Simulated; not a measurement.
# Tl on the Ca site in CaF₂: how the atoms around it move

Tl on the Ca site in CaF₂, a crystal with space group Fm3̄m: charge state −1, in a supercell of 81 atoms. The atoms were relaxed with PBEsol.

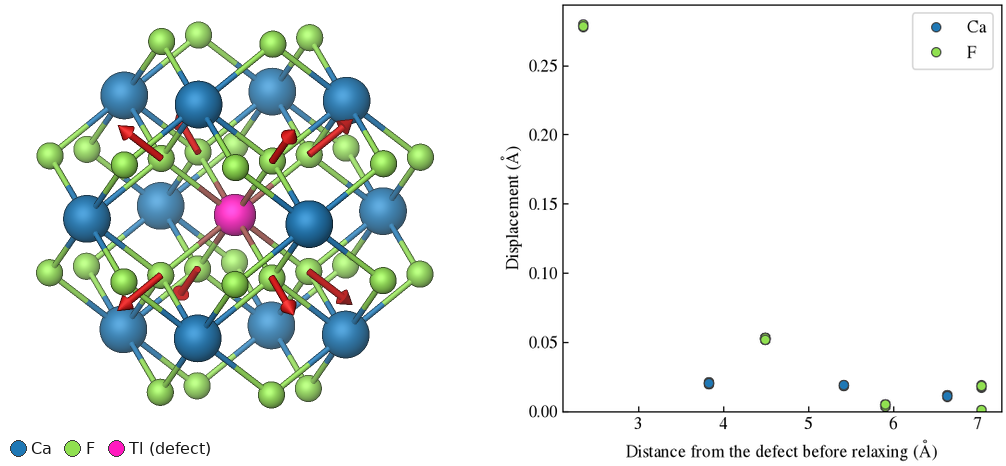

Left: the surroundings of the defect before relaxing, with arrows 5 times as long as the displacements. Right: how far each other atom moves.

The nearest neighbours of the Tl atom are eight F. Their distance from it grows from 2.35 to 2.63 Å on average. The largest displacement of another atom is 0.28 Å; beyond 5.7 Å, half the shortest distance between a defect and its periodic image, no atom moves by more than 0.02 Å.

The run (relaxation of atoms, PBEsol, Ca26TlF54, 81 atoms, charge -1, k-mesh 1×1×1, cutoff 420 eV) took 2 min on 4 threads of Arm Neoverse V1, shared host.
